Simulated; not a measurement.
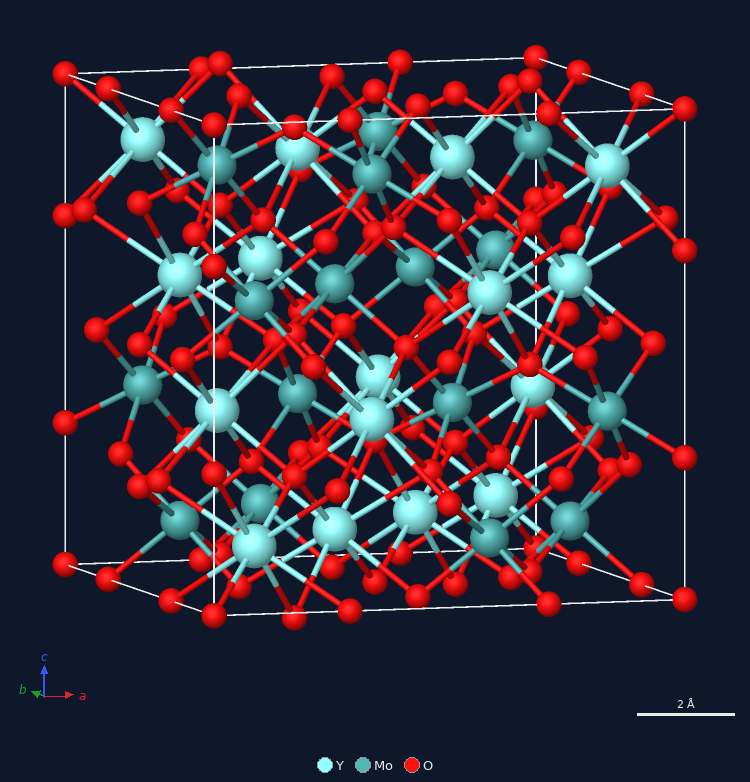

The structure as given in the input (ball-and-stick view of the cell 4 times as large as that of the calculation, set on its symmetry axes, seen slightly off an axis; bonded neighbours outside the cell are drawn too).

Geometry relaxation of Y₂Mo₂O₇ (part 1 of 3)

System: Y₂Mo₂O₇ (22 atoms in the cell).
Method: DFT r2SCAN, scalar-relativistic, plane waves, PAW, spin-polarised.

The structure derives from an entry of the Crystallography Open Database. Figures and captions count atoms from 1; the log counts them from 0 in places.

Log:
```
Warning: output.stress: scf.convergence.dr2_threshold = 1e-7 eV (the SCF's general default) is looser than the 2.2e-9 eV advised for a printed stress (1e-10 eV for each atom of the cell: 22). What an SCF threshold leaves in a stress goes as its square root, and in the free energy as the threshold itself, and one threshold admits the most on a small cell: of the crystals measured, under no hybrid functional and no lock of the moments, on runs that ended without the residual-converged pass, on stresses that held no estimate of that error, the worst erred by over 100 MPa in a component at 1e-7 eV an atom and by under 5 at 1e-10. Every solve of this run answers to scf.convergence.dr2_threshold, and the tensor of one is reported: a single SCF on the reported geometry and on this run's grids (its basis.xc_grid and basis.ecutrho_ratio typed), with scf.convergence.dr2_threshold at 2.2e-9 eV or tighter, prints it and tightens no other solve. Else set scf.convergence.dr2_threshold to 2.2e-9 eV or tighter. The threshold is an SCF's pass mark: one that does not reach it within its budget of iterations ends unconverged, or closes short of it on a stop that the run arms, and scf.convergence.dr2_threshold's page says what that costs each kind of run
Engine: dft, x86_64-unknown-linux-gnu
Pseudopotentials: kind: paw
Pseudopotential: Y, paw, valence charge 11, recommended cutoff 500 eV (meta_gga), Y.paw
Pseudopotential: Mo, paw, valence charge 14, recommended cutoff 500 eV (meta_gga), Mo.paw
Pseudopotential: O, paw, valence charge 6, recommended cutoff 500 eV (meta_gga), O.paw
Functional definition: r2SCAN
  parameter k0 = 0.174
  parameter k1 = 0.065
  parameter a1 = 4.9479
  exchange = r2scan_x(k0 = k0, k1 = k1, a1 = a1)
  correlation = r2scan_c
Crystal: 22 atoms, lattice volume = 269.311 Å³
Basis set: ecut = 500 eV, 6855 PW (Γ), exchange–correlation on 216×216×216 points (64 copies of the dense FFT grid, shifted against one another)
Bands: 117, of which v1, the nominal top of the filled ones, is band 92 counted from 1 (91 counted from 0)
Symmetry: 48 space group operations
Space group: Fd-3m (ITA 227), of the structure as read, at distance tolerance 6.5e-5 Å
Magnetic group: BNS 227.128 (UNI 1630), of the structure as read, at distance tolerance 6.5e-5 Å
k-points: 8 of 64
Non-local potential: Y, projectors of the file, l = 0: 3, l = 1: 2, l = 2: 2, l = 3: 1
Non-local potential: Mo, projectors of the file, l = 0: 3, l = 1: 2, l = 2: 2, l = 3: 1
Non-local potential: O, projectors of the file, l = 0: 2, l = 1: 2, l = 2: 1
PAW form: soft (Blöchl's): semilocal exchange-correlation on the pseudo side does not see the compensation charge
PAW frozen core: Y, regenerated for the run's functional (the file was generated under x = pbe(κ = 0.804, μ = 0.2195149727645171), c = pbe(β = 0.06672455060314922))
PAW frozen core: Mo, regenerated for the run's functional (the file was generated under x = pbe(κ = 0.804, μ = 0.2195149727645171), c = pbe(β = 0.06672455060314922))
PAW frozen core: O, regenerated for the run's functional (the file was generated under x = pbe(κ = 0.804, μ = 0.2195149727645171), c = pbe(β = 0.06672455060314922))
PAW one-centre angular grid: Y, 590 points (default); XC on 160 Gauss nodes
PAW one-centre angular grid: Mo, 590 points (default); XC on 160 Gauss nodes
PAW one-centre angular grid: O, 302 points (default); XC on 160 Gauss nodes
Initial density: superposition of atomic densities (chi_scale 0.1, normalization cell, long waves kept (reshape's long-wave potential 0.12 eV rms))
Starting moments: Σ|m| = 5.08 μB on 4 of 22 sites
Initial wavefunctions: pseudopotential atomic-orbital guess
Functional: x = r2scan, c = r2scan; τ floored in thin density (d = 2e-4 eV/Å³)
SCF iter   1: F=—  HF=-43298.212161 eV  |F-HF|=—  |Δ(HF+E_count)|=         —  Δρ=4.92e-2 (↑4.52e-2 ↓4.92e-2)  dr2=4.88e1  dr2_τ=8.95e-1  dr2_m=2.38e-1  M=5.719 μB ∫|m|=5.769 μB  β_m=1.00  ethr=3.10e-3  ⟨swp⟩=6.0  Hψ=6421  notcnv=0
Mixer restart at iter 1: flushing history
preconditioner: auto → Kerker (q_TF=auto, 2.560 Å⁻¹)  [metal: Δε(μ)=0.023 eV  Ē_g=11.525 eV  σ=0.050 eV  W_gap=0.25  n_scr=64 (ndim 8)  ℏωp=24.7 eV  f_vac=0.000  D(μ)=20.13/eV (n_scr^D=258)]
spin=Collinear: Kerker preconditioning applied to the charge; magnetization (m = ρ↑ − ρ↓) channel mixes plain (no charge-response kernel on spin).
SCF iter   2: F=—  HF=-43298.857869 eV  |F-HF|=—  |Δ(HF+E_count)|=   6.46e-1  Δρ=3.43e-2 (↑2.81e-2 ↓3.43e-2)  dr2=2.30e1  dr2_τ=1.15e-1  dr2_m=1.70e-1  M=7.309 μB ∫|m|=7.336 μB  β_m=0.68  ethr=3.10e-3  ⟨swp⟩=2.1  Hψ=3299  notcnv=0  defer=222  κ⁻¹=1.0e0(r=1)
SCF iter   3: F=—  HF=-43297.161522 eV  |F-HF|=—  |Δ(HF+E_count)|=    1.70e0  Δρ=1.87e-2 (↑1.87e-2 ↓1.67e-2)  dr2=5.60e0  dr2_τ=4.15e-2  dr2_m=1.04e-1  M=8.000 μB ∫|m|=8.089 μB  β_m=1.00  ethr=3.10e-3  ⟨swp⟩=3.0  Hψ=3678  notcnv=0  defer=246  κ⁻¹=8.1e-2(r=2)
SCF iter   4: F=—  HF=-43296.881006 eV  |F-HF|=—  |Δ(HF+E_count)|=   2.81e-1  Δρ=1.27e-2 (↑1.27e-2 ↓1.18e-2)  dr2=2.68e0  dr2_τ=1.72e-2  dr2_m=1.19e-2  M=8.000 μB ∫|m|=8.090 μB  β_m=1.00  ethr=3.04e-3  ⟨swp⟩=2.1  Hψ=2354  notcnv=0  defer=274  κ⁻¹=2.4e-2(r=3)
SCF iter   5: F=—  HF=-43296.861156 eV  |F-HF|=—  |Δ(HF+E_count)|=   1.99e-2  Δρ=6.24e-3 (↑6.06e-3 ↓6.24e-3)  dr2=6.49e-1  dr2_τ=4.72e-3  dr2_m=2.30e-2  M=8.000 μB ∫|m|=8.102 μB  β_m=1.00  ethr=1.46e-3  ⟨swp⟩=2.7  Hψ=2831  notcnv=0  defer=274  κ⁻¹=3.3e-3(r=4)
SCF iter   6: F=—  HF=-43296.954661 eV  |F-HF|=—  |Δ(HF+E_count)|=   9.35e-2  Δρ=4.60e-3 (↑4.17e-3 ↓4.60e-3)  dr2=2.48e-1  dr2_τ=2.94e-3  dr2_m=2.47e-3  M=8.000 μB ∫|m|=8.146 μB  β_m=1.00  ethr=3.53e-4  ⟨swp⟩=2.7  Hψ=3537  notcnv=0  defer=265  κ⁻¹=1.4e-3(r=5)
SCF iter   7: F=—  HF=-43296.935907 eV  |F-HF|=—  |Δ(HF+E_count)|=         —  Δρ=2.94e-3 (↑2.63e-3 ↓2.94e-3)  dr2=8.54e-2  dr2_τ=1.11e-3  dr2_m=8.73e-4  M=8.000 μB ∫|m|=8.138 μB  β_m=1.00  ethr=1.35e-4  ⟨swp⟩=2.6  Hψ=3064  notcnv=0  defer=265
Mixer restart at iter 7: flushing history
SCF iter   8: F=—  HF=-43296.937245 eV  |F-HF|=—  |Δ(HF+E_count)|=   1.34e-3  Δρ=2.16e-3 (↑2.10e-3 ↓2.16e-3)  dr2=6.32e-2  dr2_τ=6.68e-4  dr2_m=6.10e-5  M=8.000 μB ∫|m|=8.128 μB  β_m=1.00  ethr=4.64e-5  ⟨swp⟩=1.0  Hψ=1872  notcnv=0  defer=265  κ⁻¹=1.0e0(r=1)
SCF iter   9: F=—  HF=-43296.936907 eV  |F-HF|=—  |Δ(HF+E_count)|=   3.38e-4  Δρ=7.54e-4 (↑7.54e-4 ↓7.18e-4)  dr2=2.00e-2  dr2_τ=6.28e-5  dr2_m=2.03e-4  M=8.000 μB ∫|m|=8.119 μB  β_m=1.00  ethr=3.43e-5  ⟨swp⟩=2.7  Hψ=3111  notcnv=0  defer=265  κ⁻¹=1.2e-2(r=2)
SCF iter  10: F=—  HF=-43296.935822 eV  |F-HF|=—  |Δ(HF+E_count)|=   1.08e-3  Δρ=5.95e-4 (↑5.95e-4 ↓5.40e-4)  dr2=1.07e-2  dr2_τ=4.13e-5  dr2_m=6.44e-6  M=8.000 μB ∫|m|=8.125 μB  β_m=1.00  ethr=1.09e-5  ⟨swp⟩=1.2  Hψ=1939  notcnv=0  defer=260  κ⁻¹=4.8e-3(r=3)
SCF iter  11: F=—  HF=-43296.933129 eV  |F-HF|=—  |Δ(HF+E_count)|=   2.69e-3  Δρ=3.74e-4 (↑3.74e-4 ↓2.65e-4)  dr2=1.78e-3  dr2_τ=2.38e-5  dr2_m=5.55e-5  M=8.000 μB ∫|m|=8.124 μB  β_m=1.00  ethr=5.80e-6  ⟨swp⟩=2.2  Hψ=2688  notcnv=0  defer=260  κ⁻¹=2.2e-3(r=4)
SCF iter  12: F=—  HF=-43296.932940 eV  |F-HF|=—  |Δ(HF+E_count)|=   1.89e-4  Δρ=1.87e-4 (↑1.87e-4 ↓1.82e-4)  dr2=2.28e-4  dr2_τ=8.10e-6  dr2_m=3.40e-6  M=8.000 μB ∫|m|=8.122 μB  β_m=1.00  ethr=9.68e-7  ⟨swp⟩=2.1  Hψ=2608  notcnv=0  defer=260  κ⁻¹=1.6e-3(r=5)
SCF iter  13: F=—  HF=-43296.933104 eV  |F-HF|=—  |Δ(HF+E_count)|=   1.64e-4  Δρ=1.08e-4 (↑1.04e-4 ↓1.08e-4)  dr2=7.28e-5  dr2_τ=2.71e-6  dr2_m=6.52e-7  M=8.000 μB ∫|m|=8.123 μB  β_m=1.00  ethr=1.24e-7  ⟨swp⟩=2.8  Hψ=3341  notcnv=0  defer=257  κ⁻¹=5.3e-4(r=6)
SCF iter  14: F=—  HF=-43296.933190 eV  |F-HF|=—  |Δ(HF+E_count)|=   8.61e-5  Δρ=4.33e-5 (↑3.69e-5 ↓4.33e-5)  dr2=1.00e-5  dr2_τ=3.51e-7  dr2_m=3.64e-7  M=8.000 μB ∫|m|=8.123 μB  β_m=1.00  ethr=3.96e-8  ⟨swp⟩=2.0  Hψ=3228  notcnv=0  defer=257  κ⁻¹=1.4e-4(r=7)
SCF iter  15: F=—  HF=-43296.933198 eV  |F-HF|=—  |Δ(HF+E_count)|=   8.35e-6  Δρ=1.82e-5 (↑1.78e-5 ↓1.82e-5)  dr2=1.90e-6  dr2_τ=4.82e-8  dr2_m=6.32e-8  M=8.000 μB ∫|m|=8.123 μB  β_m=1.00  ethr=5.46e-9  ⟨swp⟩=2.0  Hψ=3280  notcnv=0  defer=257  κ⁻¹=1.5e-5(r=8)
SCF iter  16: F=-43296.933199 eV  HF=-43296.933199 eV  |F-HF|=1.08e-7  |Δ(HF+E_count)|=   7.27e-7  Δρ=1.10e-5 (↑1.08e-5 ↓1.10e-5)  dr2=1.02e-6  dr2_τ=1.93e-8  dr2_m=6.61e-9  M=8.000 μB ∫|m|=8.123 μB  ethr=1.03e-9  ⟨swp⟩=10.3  Hψ=8811  notcnv=0
SCF 1 converged in 16 iterations: F = -43296.933199 eV  dr2 = 1.02e-6
  greatest PAW one-centre occupation: 0.997 electrons in one spin orbital (limit 2), on the Mo atom at site 5 (counted from 0), in its partial waves of l = 0
relax step   1: F+E_penalty+E_count = -43296.93319917 eV  Δ(F+E_penalty+E_count) = +0.000e0 eV  max|allowed force component| = 1.192e-1 eV/Å  Δτ_max = 0.0000 Å  (16 SCF iters, dr2 threshold 2.50e-6 eV, accepted)
Initial density: handed on by an earlier stage of this run
Starting moments: Σ|m| = 5.08 μB on 4 of 22 sites; this step starts from the density that it was given
Initial wavefunctions: those handed on with the density
iter 1 solved again at ethr=8.88e-7 eV; its pass at ethr=3.10e-3 eV (dr2=1.63e-3 eV) is discarded
SCF iter   1: F=—  HF=-43296.937709 eV  |F-HF|=—  |Δ(HF+E_count)|=         —  Δρ=4.41e-4 (↑4.41e-4 ↓3.87e-4)  dr2=2.14e-3  dr2_τ=9.48e-3  dr2_m=5.61e-5  M=8.000 μB ∫|m|=8.126 μB  β_m=1.00  ethr=8.88e-7  ⟨swp⟩=2.0  Hψ=5394  notcnv=0  defer=246
preconditioner: auto → Kerker (q_TF=auto, 2.416 Å⁻¹)  [metal: Δε(μ)=0.033 eV  Ē_g=14.382 eV  σ=0.050 eV  W_gap=0.35  n_scr=58 (ndim 8)  ℏωp=27.2 eV  f_vac=0.025  D(μ)=6.29/eV (n_scr^D=50)]
spin=Collinear: Kerker preconditioning applied to the charge; magnetization (m = ρ↑ − ρ↓) channel mixes plain (no charge-response kernel on spin).
SCF iter   2: F=—  HF=-43296.938268 eV  |F-HF|=—  |Δ(HF+E_count)|=   5.59e-4  Δρ=2.54e-4 (↑2.54e-4 ↓2.40e-4)  dr2=9.55e-4  dr2_τ=1.11e-5  dr2_m=5.31e-6  M=8.000 μB ∫|m|=8.128 μB  β_m=1.00  ethr=8.88e-7  ⟨swp⟩=2.6  Hψ=3061  notcnv=0  defer=237  κ⁻¹=1.0e0(r=1)
SCF iter   3: F=—  HF=-43296.938458 eV  |F-HF|=—  |Δ(HF+E_count)|=   1.90e-4  Δρ=1.50e-4 (↑1.50e-4 ↓1.43e-4)  dr2=5.97e-4  dr2_τ=5.83e-6  dr2_m=4.50e-7  M=8.000 μB ∫|m|=8.128 μB  β_m=1.00  ethr=5.19e-7  ⟨swp⟩=2.2  Hψ=2305  notcnv=0  defer=237  κ⁻¹=2.5e-2(r=2)
SCF iter   4: F=—  HF=-43296.938689 eV  |F-HF|=—  |Δ(HF+E_count)|=   2.32e-4  Δρ=1.21e-4 (↑1.21e-4 ↓1.18e-4)  dr2=5.11e-4  dr2_τ=1.37e-6  dr2_m=5.86e-8  M=8.000 μB ∫|m|=8.128 μB  β_m=1.00  ethr=3.24e-7  ⟨swp⟩=1.0  Hψ=1872  notcnv=0  defer=238  κ⁻¹=1.2e-3(r=3)
SCF iter   5: F=—  HF=-43296.938861 eV  |F-HF|=—  |Δ(HF+E_count)|=   1.71e-4  Δρ=7.41e-5 (↑7.41e-5 ↓7.15e-5)  dr2=2.73e-4  dr2_τ=3.04e-7  dr2_m=5.33e-8  M=8.000 μB ∫|m|=8.128 μB  β_m=1.00  ethr=2.77e-7  ⟨swp⟩=2.0  Hψ=2577  notcnv=0  defer=240  κ⁻¹=5.5e-4(r=4)
SCF iter   6: F=—  HF=-43296.938553 eV  |F-HF|=—  |Δ(HF+E_count)|=   3.08e-4  Δρ=8.52e-5 (↑8.52e-5 ↓8.39e-5)  dr2=8.44e-5  dr2_τ=1.38e-6  dr2_m=5.68e-8  M=8.000 μB ∫|m|=8.127 μB  β_m=1.00  ethr=1.49e-7  ⟨swp⟩=2.0  Hψ=2737  notcnv=0  defer=240  κ⁻¹=2.5e-4(r=5)
SCF iter   7: F=—  HF=-43296.938740 eV  |F-HF|=—  |Δ(HF+E_count)|=   1.87e-4  Δρ=3.60e-5 (↑3.60e-5 ↓3.54e-5)  dr2=1.81e-5  dr2_τ=1.57e-7  dr2_m=1.89e-7  M=8.000 μB ∫|m|=8.127 μB  β_m=1.00  ethr=4.59e-8  ⟨swp⟩=2.0  Hψ=2644  notcnv=0  defer=241  κ⁻¹=4.3e-5(r=6)
SCF iter   8: F=—  HF=-43296.938769 eV  |F-HF|=—  |Δ(HF+E_count)|=   2.89e-5  Δρ=2.54e-5 (↑2.41e-5 ↓2.54e-5)  dr2=9.50e-6  dr2_τ=6.28e-8  dr2_m=1.49e-8  M=8.000 μB ∫|m|=8.127 μB  β_m=1.00  ethr=9.86e-9  ⟨swp⟩=2.0  Hψ=2350  notcnv=0  defer=240  κ⁻¹=2.8e-5(r=7)
SCF iter   9: F=—  HF=-43296.938781 eV  |F-HF|=—  |Δ(HF+E_count)|=   1.24e-5  Δρ=1.18e-5 (↑9.85e-6 ↓1.18e-5)  dr2=1.08e-6  dr2_τ=2.02e-8  dr2_m=2.84e-8  M=8.000 μB ∫|m|=8.128 μB  β_m=1.00  ethr=5.16e-9  ⟨swp⟩=2.0  Hψ=3348  notcnv=0  defer=240  κ⁻¹=1.1e-5(r=8)
SCF iter  10: F=—  HF=-43296.938781 eV  |F-HF|=—  |Δ(HF+E_count)|=   4.39e-7  Δρ=7.46e-6 (↑7.46e-6 ↓7.33e-6)  dr2=4.24e-7  dr2_τ=9.64e-9  dr2_m=7.40e-10  M=8.000 μB ∫|m|=8.128 μB  β_m=1.00  ethr=5.89e-10  ⟨swp⟩=2.4  Hψ=2982  notcnv=0  defer=240  κ⁻¹=1.8e-4(r=8)
SCF iter  11: F=-43296.938781 eV  HF=-43296.938781 eV  |F-HF|=1.78e-7  |Δ(HF+E_count)|=   5.04e-7  Δρ=4.77e-6 (↑4.77e-6 ↓3.54e-6)  dr2=2.43e-7  dr2_τ=4.44e-9  dr2_m=3.78e-9  M=8.000 μB ∫|m|=8.128 μB  ethr=2.31e-10  ⟨swp⟩=7.8  Hψ=7701  notcnv=0
SCF 2 converged in 11 iterations: F = -43296.938781 eV  dr2 = 2.43e-7
  greatest PAW one-centre occupation: 0.997 electrons in one spin orbital (limit 2), on the Mo atom at site 7 (counted from 0), in its partial waves of l = 0
relax step   2: F+E_penalty+E_count = -43296.93878108 eV  Δ(F+E_penalty+E_count) = -5.582e-3 eV  max|allowed force component| = 1.098e-2 eV/Å  Δτ_max = 0.0086 Å  (11 SCF iters, dr2 threshold 8.89e-7 eV, accepted)
```

The r2SCAN relaxation behind this (22 atoms in its input) took 50 s of wall time on 8 threads of Intel Xeon Platinum 8259CL (Skylake/Cascade Lake), with a peak memory of 2.7 GiB. Command: `dft run input.yaml --threads 8 --pin off --max-ram 22528MiB --backend cpu --events-out ev --progress --plain --runs-dir out`. The host was shared, so the time is rough. The program was a development build.
